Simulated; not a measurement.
# SnO2 (P4_2/mnm): Te_O, q = 0, part 2 of 2

Aim: the structure, spin and electronic states of Te_O in SnO2 (P4_2/mnm) with charge 0. The model is a cell of 72 host atoms with 1 O taken out and 1 Te put in.

Plane-wave PAW DFT, r2SCAN; relaxation and single points of a defect supercell.

So far: Set-up; Geometry, r2SCAN.

### 3. Single point

Level of this step: plane-wave PAW DFT, r2SCAN; single point of a neutral defect supercell on the structure relaxed with r2SCAN; PAW set soft_1.

Defect states can disperse in a cell of this size, so the energy is taken again at a 2×2×2 shifted mesh, on the relaxed structure. This run also reports how far each state near the gap is spread.

The sampling is now a 2×2×2 shifted mesh.

The input, q0.point/input.yaml:

```yaml
crystal:
  checkpoint: "../q0.relax.run"
  host: checkpoint
basis:
  ecutwfc: 500
  xc_grid: 2
hamiltonian:
  xc: r2scan
  pseudopotentials: { kind: paw, paw: { folder: soft_1 } }
kpoints:
  mp_grid: { grid: [2, 2, 2], shift: [0.5, 0.5, 0.5] }
scf:
  occupations: { method: fermi_dirac, width: 0.01 }
  max_iter: 60
output:
  forces: true
  eigenvalues: true
  charged_corrections:
    epsilon: [4.6, 4.6, 4.91]
    static_epsilon: [13.48, 13.48, 10.42]
    defect_position: [0.402971, 0.597029, 0.5]
  eigenstates: { localisation: true }
  populations: true
  band_densities: [{ bands: [v1, v1] }, { bands: [c1, c1] }]
  write_density: true
  write_potential: true
  volumetric_format: npy
checkpoint:
  read: "../q0.relax.run"
  write: "../q0.point.run"
  compress: false
  write_wavefunctions: false
  write_every: 100000
```

Run with:

```bash
dft run input.yaml --threads 4 --pin off --max-ram 15073MiB --backend cpu --events-out ev --progress --plain --runs-dir out
```

Numbers of over 12 decimals in the logs are rounded to 6 here.

The log of the run:

```text
[...]
crystal.checkpoint: the structure is that of <dir>, a `relax` run, at its step 23: its result, under r2scan at a charge of 0 e; 72 atoms read, 0 with a starting moment; crystal.structure_sha256 for this input is
[...]
Crystal: 72 atoms, lattice volume = 869.415 Å³
Basis set: ecut = 500 eV, 22119 PW (Γ), exchange–correlation on 144×144×144 points (8 copies of the dense FFT grid, shifted against one another)
Bands: 389, of which v1, the nominal top of the filled ones, is band 317 counted from 1 (316 counted from 0)
Symmetry: 1 space group operations
[...]
k-points: 4 of 8 (time reversal used)
[...]
SCF iter   6: F=-178651.009846 eV  HF=-178651.009846 eV  |F-HF|=5.27e-9  |Δ(HF+E_count)|=   6.17e-9  Δρ=1.94e-6  dr2=2.48e-8  dr2_τ=1.93e-9  ethr=1.58e-11  ⟨swp⟩=15.0  Hψ=11627  notcnv=0
SCF 1 converged in 6 iterations: F = -178651.009846 eV  dr2 = 2.48e-8
[...]
SCF converged after 6 iterations
Free energy (F): -178651.009846 eV
[...]
Internal energy: -178651.009846 eV  (E = F + TS)
E sigma→0 (E₀):  -178651.009846 eV
Fermi energy:    11.521586 eV
[...]
--- Forces (eV/Å), atoms counted from 1 ---
  atom   1  Sn    -0.00449995     0.00187126     0.00354197
  atom   2  Sn    -0.00336972     0.00382141     0.00043892
  [... 9 atoms left out ...]
  atom  12  O      0.01231726    -0.01221145    -0.00056553
  [... 5 atoms left out ...]
  atom  18  O      0.00109400     0.02374834    -0.00366947
  [... 6 atoms left out ...]
  atom  25  Sn     0.00692306     0.01388356     0.00205716
  [... 2 atoms left out ...]
  atom  28  Te    -0.03184688    -0.00778409     0.01495775
  [... 7 atoms left out ...]
  atom  36  O     -0.00261021     0.00804405     0.00302340
  [... 8 atoms left out ...]
  atom  45  O     -0.01521753     0.00817531    -0.00424057
  [... 16 atoms left out ...]
  atom  62  Sn     0.00555229    -0.01936983    -0.02069000
  [... 2 atoms left out ...]
  atom  65  O     -0.00609284    -0.00308171     0.00221510
  [... 2 atoms left out ...]
  atom  68  Sn     0.01557982     0.01134635     0.01903069
  [... 2 atoms left out ...]
  atom  71  O      0.00798416     0.00518613    -0.00267601
  [... 1 atom left out ...]
  max |Σ_I F_I| component: 1.59e-3 eV/Å
--- Band table (eV) ---
[...]
[... further k-points left out ...]
--- Löwdin populations: 72 sites ---
  site symbol       q [e]
     0     Sn     12.1471
     1     Sn     12.1332
  [... 9 atoms left out ...]
    11      O      6.8716
  [... 5 atoms left out ...]
    17      O      6.8711
  [... 6 atoms left out ...]
    24     Sn     12.4169
  [... 2 atoms left out ...]
    27     Te     15.6625
  [... 7 atoms left out ...]
    35      O      6.8612
  [... 8 atoms left out ...]
    44      O      6.8637
  [... 16 atoms left out ...]
    61     Sn     12.4445
  [... 2 atoms left out ...]
    64      O      6.8689
  [... 2 atoms left out ...]
    67     Sn     12.4462
  [... 2 atoms left out ...]
    70      O      6.8688
  [... 1 atom left out ...]
  spilling = 0.005131 (of n_electrons = 634.000000)
--- Band densities, each state counted as filled ---
  window                                       electrons  max residual (eV)  cut levels
  bands: [v1, v1]                               2.000000             2.0e-9           0
  bands: [c1, c1]                               2.000000             1.5e-4           0
```

Elapsed: 3.6 min, on 4 threads of Arm Neoverse V1, shared host; peak memory 7.3 GiB; 14 min of CPU time.

Under r2SCAN at a 2×2×2 shifted mesh the largest force component on this structure is 0.03 eV/Å.

From eigenstates.tsv, first k-point; energies on the run's zero. The participation number counts the atoms that a state is spread over, of 72; bands count from 0.

```tsv
spin	band	energy (eV)	occupation	participation	largest share on	share
both	311	8.928	2.00	13.3	O29	0.23
both	312	8.989	2.00	10.1	O35	0.28
both	313	9.188	2.00	32.9	O29	0.08
both	314	9.852	2.00	9.5	Te28	0.25
both	315	10.422	2.00	8.6	Te28	0.26
both	316	10.691	2.00	6.8	Te28	0.32
both	317	12.345	0.00	65.8	Te28	0.03
both	318	13.758	0.00	44.9	Sn25	0.07
both	319	13.870	0.00	62.8	Sn7	0.03
both	320	14.025	0.00	59.0	Sn25	0.03
both	321	14.391	0.00	30.0	Sn25	0.11
```

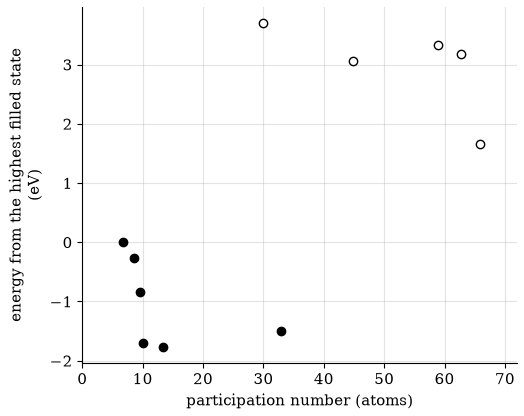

States next to the filling edge at the first k-point: energy against spread. Filled marks are occupied, open marks empty.

Under r2SCAN at the first k-point of a 2×2×2 shifted mesh, the highest filled state is spread over 7 of 72 atoms, and the lowest empty one, 1.65 eV above it, is spread over 66 of 72 atoms.

Valence electrons by atom (Löwdin), nearest atoms first, with the excess over far atoms of the same element, which can also hold differences between inequivalent host sites (the log counts sites from 0):

```tsv
atom	distance from the centre (Å)	electrons	excess
Te28	0.82	15.663	-
Sn68	2.21	12.446	0.310
Sn62	2.21	12.445	0.309
Sn25	2.68	12.417	0.281
O45	2.69	6.864	-0.003
O71	2.95	6.869	0.002
O65	2.95	6.869	0.002
O12	3.09	6.872	0.005
```

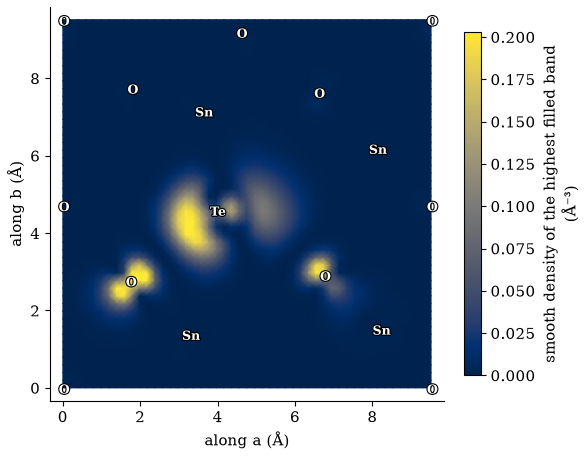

Smooth density of the highest filled band in the ab plane at fractional z = 0.500, through the centre, with atoms of Sn and O and Te within 0.45 Å of it.

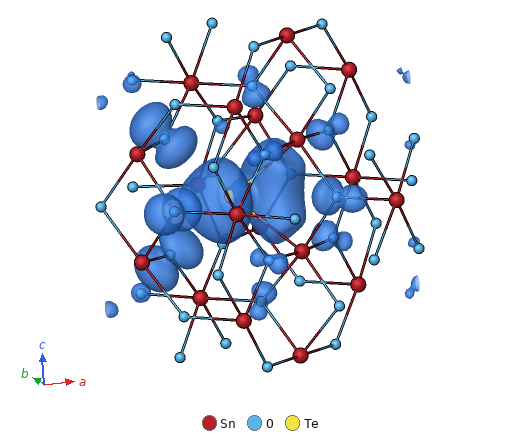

Surface of smooth density of the highest filled band = 0.018 Å⁻³, which holds about 70 % of the integral of its size. Atoms within 5.5 Å of the centre are drawn.

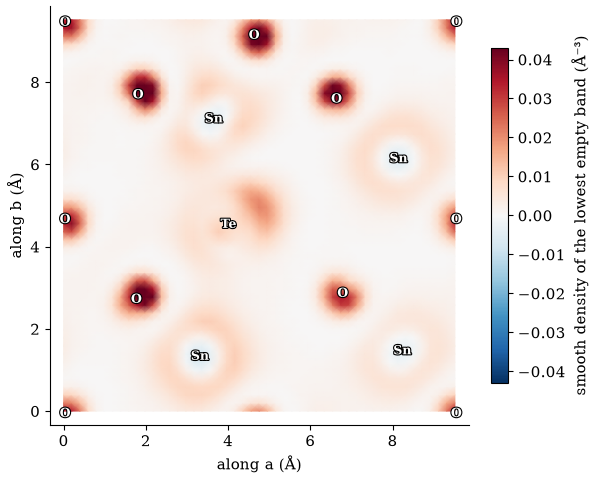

Smooth density of the lowest empty band in the ab plane at fractional z = 0.500, through the centre, with atoms of Sn and O and Te within 0.45 Å of it.

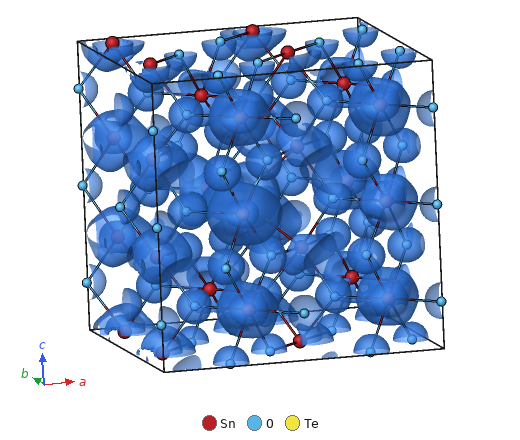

Surfaces of smooth density of the lowest empty band = ±0.0048 Å⁻³, which hold about 50 % of the integral of its size. The two colours are the two signs. Bonds to atoms that aren't drawn are left out.

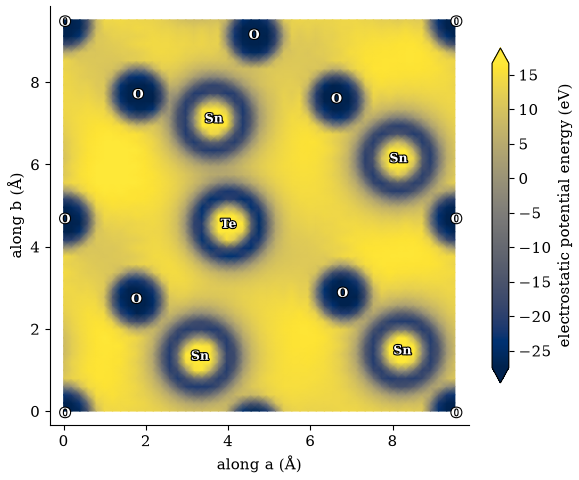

Electrostatic potential energy in the ab plane at fractional z = 0.500, through the centre, with atoms of Sn and O and Te within 0.45 Å of it. With pseudopotentials it is smooth inside the atoms' cores, unlike the true potential.

From the caveats of place-levels on the r2SCAN run of this state at a 2×2×2 shifted mesh, each cut to its opening words:

- charge 0: its alignment with the host at atomic sites is doubtful: the mean over the far sites moves by -0.0937 eV from their farther parts to their nearer, more than [...]
- charge 0: its displacements don't fall off away from the defect: farther atoms stand 0.05 Å off the host's places

### 4. What came out

| Item | Value |
| --- | --- |
| charge | 0 |
| total moment | none, the run has no spin polarisation |
| energy gained in the first finished relaxation of this state as set up | 13.18 eV, from the randomly displaced start |
| largest displacement from the ideal sites | 0.99 Å |
| neighbours of Te28 | Sn 2.59, O 2.60, O 2.62, Sn 2.63, Sn 2.63, O 2.89 Å |
| move of Te28 off its site | 0.82 Å |
| highest filled state at the first k-point | spread over 7 of 72 atoms |
| lowest empty state at the first k-point | 1.65 eV above it, spread over 66 of 72 atoms |

In words: At charge 0 the cell relaxes by 13.18 eV from its start (a figure that depends in part on that start) in its first finished relaxation; after the last one (r2SCAN) atoms stand up to 0.99 Å from the ideal sites; at the first k-point the highest filled state is spread over 7 of 72 atoms and the lowest empty one lies 1.65 eV above it. place-levels (r2SCAN) holds charge 0 at 0 μB, and puts (+1/0) at 1.57 eV and (0/−1) at 1.81 eV (with band filling) above the valence top, with a gap of 1.80 eV. The energy fell by 13.183 eV from the randomly displaced start; against the sites as typed, Sn25 ends farthest off, by 0.99 Å, once the mean shift is taken out. Te28 ends 0.82 Å from where it was put, so the defect's name tells the start alone. Limits: r2SCAN makes the gap too small and tends to spread out bound carriers; spin–orbit coupling, which can matter with heavy atoms, is left out.

[Logs are printed without paths, hosts, clocks, repeated set-up lines and the standing remarks that a program may print on its own settings, such as how far it seeks lower states.]

[Hosts, paths, dates, database ids (printed as entryN), source tags and the programs' standing remarks are cut or masked in the printed files.]

[A defect's name tells the site on which it was built; relaxed atoms can leave that site.]

[For some hosts the program warned that the k-mesh of the response run may be too coarse for force constants and the static dielectric constant; such warnings are not shown here.]
